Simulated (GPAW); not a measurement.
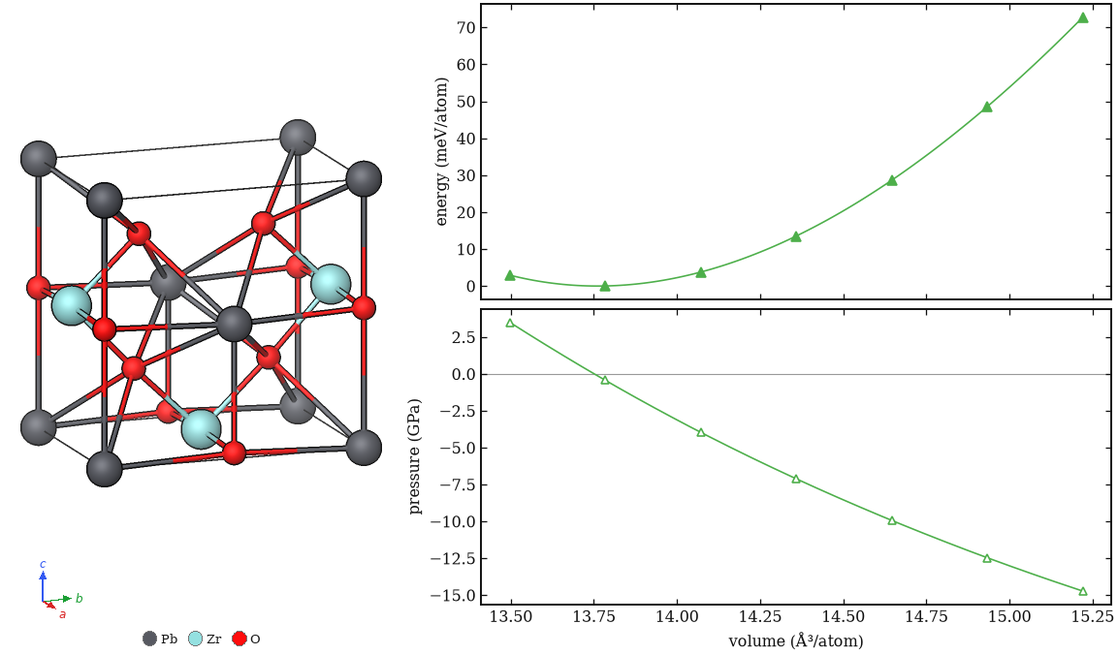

The figure shows the energy and pressure against volume for ZrPbO₃, space group Amm2 (No. 38). The conventional cell is drawn beside the plot.

Cell as given: a = 4.134 Å, b = 4.167 Å, c = 4.167 Å, α = 89.93°, β = 90.00°, γ = 90.00°; 5 atoms.

Method: PAW DFT in plane waves, on a grid or in atomic orbitals, no spin polarisation; energies at scaled volumes of the given cell, shape and fractions fixed, counted from the fit's minimum, third-order Birch-Murnaghan fit (GPAW 26.7.0). Level: LDA.

- k mesh: 4×4×4
- occupations: Fermi–Dirac
- smearing width: 0.05 eV
- potentials: PAW data sets made by gpaw setup for the functional
- wave cutoff: 800 eV
- program settings: basis pw

How stiff is the solid, and where is its volume at rest?

Answer. A third-order Birch–Murnaghan fit gives V0 = 13.76 Å³/atom, B0 = 180 GPa and B′ = 4.3.

Read off the course of the pressure.

Answer. It falls from 3.50 GPa at volume 13.50 Å³/atom to −14.72 GPa at 15.22 Å³/atom, and changes sign near 13.75 Å³/atom.

Caveats: coarse k mesh; spin-orbit coupling left out, heavy elements; shape and atomic fractions are frozen while scaling, which makes layered, chain and framework solids too stiff.

Run time: the LDA equation of state behind this (5 atoms in its input) took 7.2 min of wall time on one thread of Arm Neoverse V1. The host was shared, so the time is rough.
